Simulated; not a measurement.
# CH₂BrFOSi: one molecule under many settings

How do the results and run time of CH₂BrFOSi respond when the settings are drawn wide?

The runs use an electronic-structure code, Gaussian basis; the settings change from run to run.

### 1 The geometry

The structure was relaxed beforehand with PBE0-D4 in a triple-zeta def2 set.

7 atoms, charge 0, spin multiplicity 1.

Atoms are counted from 1 here; the program's logs count them from 0.

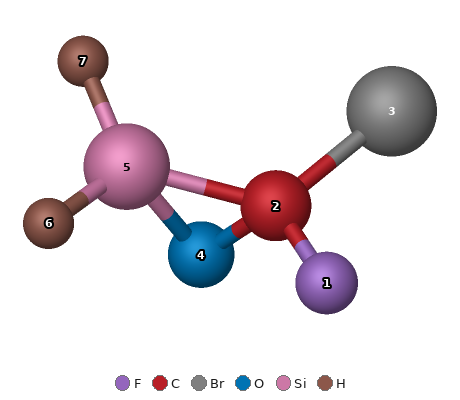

The structure; fluorine purple, carbon red, bromine grey, oxygen blue, silicon pink, hydrogen brown; atoms are numbered from 1 in the order of the file.

### 2 SPW92/6-31G

Set apart from the defaults: unrestricted orbitals, coordinates scaled by 1.12, finite nuclei.

Contents of in.yaml:

```yaml
crystal:
  periodic: [false, false, false]
  atoms:
    - {symbol: F, position_ang: [-0.827015, -1.432103, 1.479807]}
    - {symbol: C, position_ang: [0.087495, -0.817377, 0.457653]}
    - {symbol: Br, position_ang: [1.985455, -1.860778, 0.510687]}
    - {symbol: O, position_ang: [-0.557917, -0.741624, -0.958229]}
    - {symbol: Si, position_ang: [-0.175251, 1.021656, -0.371563]}
    - {symbol: H, position_ang: [-1.495268, 1.949844, -0.015673]}
    - {symbol: H, position_ang: [1.051045, 1.804223, -1.153979]}
basis:
  gaussian: {orbitals: 6-31G, nuclear_model: gaussian}
magnetization: {spin_polarized: true, initial_magnetization: 0}
hamiltonian: {xc: {name: SPW92}}
output: {forces: true}
```

Launch:

```
> dft run in.yaml --threads 4 --pin off --events-out ev --progress --plain --max-ram 10444MiB
```

Output:

```text
Functional definition: SPW92
  name "SPW92"
  cite "Dirac, Proc. Camb. Phil. Soc. 26, 376 (1930) doi:10.1017/S0305004100016108"
  cite "Slater, Phys. Rev. 81, 385 (1951) doi:10.1103/PhysRev.81.385"
  cite "Perdew & Wang, Phys. Rev. B 45, 13244 (1992) doi:10.1103/PhysRevB.45.13244"
  exchange = slater_x
  correlation = pw_c
959 factors; their error is unknown
mean field evaluation 1: about -83566.5372 eV, gradient 3.6e1 eV
mean field evaluation 2: about -83466.8216 eV, gradient 1.2e2 eV
mean field evaluation 4: about -83570.6576 eV, gradient 1.5e1 eV
mean field evaluation 8: about -83571.7225 eV, gradient 1.3e-1 eV
mean field evaluation 16: about -83571.6529 eV, gradient 5.2e-4 eV
mean field -83571.65287613 eV, -3071.2015962969 hartree, gradient 1.2e-5 eV, S^2 0.000000; 0 other end points of the search recorded, 0 dependent functions left out
the calculation of the forces begins
reference -83571.65290884 eV, -3071.2015974989 hartree; 37, 37 occupied and 36, 36 virtual orbitals, 959 factors
Total energy: -83571.65290884 eV, -3071.2015974989 hartree
Atom 0 at    -0.827015    -1.432103     1.479807 Å, force     2.233970     1.447250    -2.435313 eV/Å
Atom 1 at     0.087495    -0.817377     0.457653 Å, force    -1.704312    -0.229912    -1.137226 eV/Å
Atom 2 at     1.985455    -1.860778     0.510687 Å, force    -2.005284     1.042594    -0.036498 eV/Å
Atom 3 at    -0.557917    -0.741624    -0.958229 Å, force     1.338909     0.393925     2.809503 eV/Å
Atom 4 at    -0.175251     1.021656    -0.371563 Å, force     0.027781    -0.669551     0.336717 eV/Å
Atom 5 at    -1.495268     1.949844    -0.015673 Å, force     1.366117    -1.056861    -0.367511 eV/Å
Atom 6 at     1.051045     1.804223    -1.153979 Å, force    -1.257180    -0.927445     0.830327 eV/Å
Dipole moment:     0.008338     0.904664    -0.118572 e Å
```

Run time: 0.5 s. Hardware: 4 threads of Intel Xeon 6975P-C, shared host.

Largest force 3.608 eV/Å, dipole 4.38 D, ⟨S²⟩ 0.000.

### 3 wB97M-V/6-31G*

Options: charge +1, multiplicity 2, density fitting with def2-universal-jkfit.

Contents of in.yaml:

```yaml
crystal:
  periodic: [false, false, false]
  atoms:
    - {symbol: F, position_ang: [-0.738406, -1.278664, 1.321256]}
    - {symbol: C, position_ang: [0.078120, -0.729801, 0.408619]}
    - {symbol: Br, position_ang: [1.772728, -1.661409, 0.455971]}
    - {symbol: O, position_ang: [-0.498140, -0.662165, -0.855562]}
    - {symbol: Si, position_ang: [-0.156474, 0.912192, -0.331752]}
    - {symbol: H, position_ang: [-1.335061, 1.740933, -0.013994]}
    - {symbol: H, position_ang: [0.938433, 1.610913, -1.030338]}
basis:
  gaussian: {orbitals: "6-31G*", fitting: {mean_field: def2-universal-jkfit}}
total_charge: 1
magnetization: {spin_polarized: true, initial_magnetization: 1}
hamiltonian: {xc: {name: wB97M-V}}
```

Launched as before.

Output:

```text
Functional definition: wB97M-V
  name "wB97M-V"
  cite "Mardirossian & Head-Gordon, J. Chem. Phys. 144, 214110 (2016) doi:10.1063/1.4952647"
  cite "Becke, J. Chem. Phys. 107, 8554 (1997) doi:10.1063/1.475007"
  cite "Vydrov & Van Voorhis, J. Chem. Phys. 133, 244103 (2010) doi:10.1063/1.3521275"
  # Of w^i u^j: cxij and so on, Table III.
  parameter omega = 0.3/bohr
  parameter cx = 0.15
  parameter cx01 = 1.007
  parameter cx10 = 0.259
  parameter css00 = 0.443
  parameter css04 = -1.437
  parameter css10 = -4.535
  parameter css20 = -3.390
  parameter css43 = 4.278
  parameter cos00 = 1.000
  parameter cos10 = 1.358
  parameter cos20 = 2.924
  parameter cos21 = -8.812
  parameter cos60 = -1.390
  parameter cos61 = 9.142
  parameter b = 6.0
  parameter c = 0.01
  gx(w, u) = 1 - cx + cx01*u + cx10*w
  gss(w, u) = css00 + css04*u^4 + css10*w + css20*w^2 + css43*w^4*u^3
  gos(w, u) = cos00 + cos10*w + (cos20 + cos21*u)*w^2 + (cos60 + cos61*u)*w^6
  exchange = spin_sum(e_x_unif_sr(omega)*gx(b97_w, b97_u_x)) + cx*exact_x_sr(omega) + exact_x_lr(omega)
  correlation = spin_sum(e_c_pw_mod_same_spin*gss(b97_w, b97_u_same))
      + integral(e_c_pw_mod_opposite_spin*gos(b97_w_opposite, b97_u_opposite)) + vv10(b, c)
659 factors; integrals over basis functions are off by at most 7.4e-2 eV
659 factors; integrals over basis functions are off by at most 3.3e-7 eV
mean field evaluation 1: about -83723.7825 eV, gradient 4.7e1 eV
mean field evaluation 2: about -83715.2007 eV, gradient 6.8e1 eV
mean field evaluation 4: about -83731.6926 eV, gradient 3.9e0 eV
mean field evaluation 8: about -83731.7618 eV, gradient 2.5e-1 eV
mean field evaluation 16: about -83731.7717 eV, gradient 1.4e-2 eV
mean field evaluation 32: about -83731.7717 eV, gradient 2.2e-5 eV
mean field -83731.77174731 eV, -3077.0858562802 hartree, gradient 2.2e-5 eV, S^2 0.756866; 4 other end points of the search recorded, 0 dependent functions left out
reference -83731.77178615 eV, -3077.0858577077 hartree; 37, 36 occupied and 66, 67 virtual orbitals, 659 factors
Total energy: -83731.77178615 eV, -3077.0858577077 hartree
```

Wall time 6 s (4 threads of Intel Xeon 6975P-C, shared host); peak memory 0.59 GiB.

⟨S²⟩ 0.757.

### 4 HSE06/ANO-RCC-VTZP

Options: coordinates scaled by 1.25, D3(BJ) with three-body dispersion, relativity set to scalar, the search for lower states set to full.

Contents of in.yaml:

```yaml
crystal:
  periodic: [false, false, false]
  atoms:
    - {symbol: F, position_ang: [-0.923008, -1.598330, 1.651570]}
    - {symbol: C, position_ang: [0.097650, -0.912252, 0.510773]}
    - {symbol: Br, position_ang: [2.215910, -2.076761, 0.569964]}
    - {symbol: O, position_ang: [-0.622675, -0.827706, -1.069452]}
    - {symbol: Si, position_ang: [-0.195593, 1.140241, -0.414691]}
    - {symbol: H, position_ang: [-1.668826, 2.176166, -0.017492]}
    - {symbol: H, position_ang: [1.173041, 2.013642, -1.287923]}
basis:
  gaussian: {orbitals: ANO-RCC-VTZP}
hamiltonian: {xc: {name: HSE06}, dispersion: d3bjatm, pseudopotentials: {relativity: scalar}}
scf: {lower_state_search: full}
```

Same command.

Output:

```text
Functional definition: HSE06
  name "HSE06"
  cite "Heyd, Scuseria & Ernzerhof, J. Chem. Phys. 118, 8207 (2003) doi:10.1063/1.1564060"
  cite "Krukau, Vydrov, Izmaylov & Scuseria, J. Chem. Phys. 125, 224106 (2006) doi:10.1063/1.2404663"
  cite "Heyd & Scuseria, J. Chem. Phys. 120, 7274 (2004) doi:10.1063/1.1668634"
  cite "Ernzerhof & Perdew, J. Chem. Phys. 109, 3313 (1998) doi:10.1063/1.476928"
  cite "Perdew, Burke & Ernzerhof, Phys. Rev. Lett. 77, 3865 (1996) doi:10.1103/PhysRevLett.77.3865"
  parent pbe
  parameter a = 0.25
  parameter omega = 0.11/bohr
  # The whole range is PBE's own exchange, as in plane waves. The composition of these papers is wPBEh.
  exchange = pbe_x - a*pbe_x_sr(omega) + a*exact_x_sr(omega)
  correlation = pbe_c
1603 factors; their error is unknown
96 factors; integrals over basis functions are off by at most 5.2e-6 eV
mean field evaluation 1: about -84621.5181 eV, gradient 6.3e1 eV
mean field evaluation 2: about -84486.6118 eV, gradient 1.9e2 eV
mean field evaluation 4: about -84626.7442 eV, gradient 3.6e1 eV
mean field evaluation 8: about -84629.3584 eV, gradient 4.7e-1 eV
mean field evaluation 16: about -84629.6188 eV, gradient 1.9e-4 eV
mean field evaluation 32: about -84609.2146 eV, gradient 2.4e1 eV
mean field -84629.61876788 eV, -3110.0811257038 hartree, gradient 4.9e-5 eV, S^2 0.000000; 0 other end points of the search recorded, 0 dependent functions left out
reference -84629.61883610 eV, -3110.0811282106 hartree; 37, 37 occupied and 158, 158 virtual orbitals, 1603 factors
Total energy: -84629.74724630 eV, -3110.0858471985 hartree
Relativity: scalar
```

Wall time 3.8 s (4 threads of Intel Xeon 6975P-C, shared host); peak memory 0.76 GiB.

### 5 SVWN5/aug-pcseg-2

This run has charge -1, multiplicity 2, restricted open-shell orbitals, density fitting with cc-pVTZ-jkfit, the search for lower states set to full.

Contents of in.yaml:

```yaml
crystal:
  periodic: [false, false, false]
  atoms:
    - {symbol: F, position_ang: [-0.738406, -1.278664, 1.321256]}
    - {symbol: C, position_ang: [0.078120, -0.729801, 0.408619]}
    - {symbol: Br, position_ang: [1.772728, -1.661409, 0.455971]}
    - {symbol: O, position_ang: [-0.498140, -0.662165, -0.855562]}
    - {symbol: Si, position_ang: [-0.156474, 0.912192, -0.331752]}
    - {symbol: H, position_ang: [-1.335061, 1.740933, -0.013994]}
    - {symbol: H, position_ang: [0.938433, 1.610913, -1.030338]}
basis:
  gaussian: {orbitals: aug-pcseg-2, fitting: {mean_field: cc-pVTZ-jkfit}}
total_charge: -1
magnetization: {spin_polarized: false, initial_magnetization: 1}
hamiltonian: {xc: {name: SVWN5}}
scf: {lower_state_search: full}
output: {forces: true}
```

The command is unchanged.

Output:

```text
Functional definition: SVWN5
  name "SVWN5"
  cite "Dirac, Proc. Camb. Phil. Soc. 26, 376 (1930) doi:10.1017/S0305004100016108"
  cite "Slater, Phys. Rev. 81, 385 (1951) doi:10.1103/PhysRev.81.385"
  cite "Vosko, Wilk & Nusair, Can. J. Phys. 58, 1200 (1980) doi:10.1139/p80-159"
  exchange = slater_x
  correlation = vwn5_c
625 factors; integrals over basis functions are off by at most 8.3e-1 eV
mean field evaluation 1: about -83588.7224 eV, gradient 4.5e1 eV
mean field evaluation 2: about -83588.7235 eV, gradient 4.5e1 eV
mean field evaluation 4: about -83591.9665 eV, gradient 2.1e1 eV
mean field evaluation 8: about -83593.0111 eV, gradient 6.6e-1 eV
mean field evaluation 16: about -83593.0150 eV, gradient 2.4e-2 eV
mean field evaluation 32: about -83593.0150 eV, gradient 1.6e-5 eV
mean field evaluation 64: about -83592.0858 eV, gradient 2.2e0 eV
mean field evaluation 96: about -83592.1709 eV, gradient 2.7e0 eV
mean field evaluation 128: about -83450.8702 eV, gradient 2.9e2 eV
mean field evaluation 160: about -83593.0150 eV, gradient 4.9e-3 eV
mean field evaluation 192: about -83593.0143 eV, gradient 1.0e-1 eV
mean field evaluation 224: about -83593.0070 eV, gradient 9.9e-1 eV
mean field evaluation 256: about -83570.6294 eV, gradient 1.1e2 eV
mean field evaluation 288: about -82609.1391 eV, gradient 4.0e2 eV
mean field evaluation 320: about -83217.7583 eV, gradient 3.5e2 eV
mean field evaluation 352: about -83593.0150 eV, gradient 2.8e-6 eV
mean field -83593.01498007 eV, -3071.9866391369 hartree, gradient 9.2e-6 eV, S^2 0.750000; 18 other end points of the search recorded, 0 dependent functions left out
the calculation of the forces begins
reference -83593.01503035 eV, -3071.9866409846 hartree; 38, 37 occupied and 255, 256 virtual orbitals, 625 factors
Total energy: -83593.01503035 eV, -3071.9866409846 hartree
Atom 0 at    -0.738406    -1.278664     1.321256 Å, force    -0.275449    -0.429099     0.284981 eV/Å
Atom 1 at     0.078120    -0.729801     0.408619 Å, force    -0.421517     0.502917    -0.447998 eV/Å
Atom 2 at     1.772728    -1.661409     0.455971 Å, force     0.713778    -0.576256     0.056686 eV/Å
Atom 3 at    -0.498140    -0.662165    -0.855562 Å, force    -0.062119    -0.693904     0.170232 eV/Å
Atom 4 at    -0.156474     0.912192    -0.331752 Å, force     0.130473     1.052935     0.133635 eV/Å
Atom 5 at    -1.335061     1.740933    -0.013994 Å, force    -0.256964     0.082065    -0.027163 eV/Å
Atom 6 at     0.938433     1.610913    -1.030338 Å, force     0.171798     0.061341    -0.170372 eV/Å
Dipole moment:     1.181057    -1.421528     1.544227 e Å
```

It took 25 s on 4 threads of Intel Xeon 6975P-C, shared host; peak memory 0.88 GiB.

Largest force 1.069 eV/Å.

(Continued in part 2 of 2.)
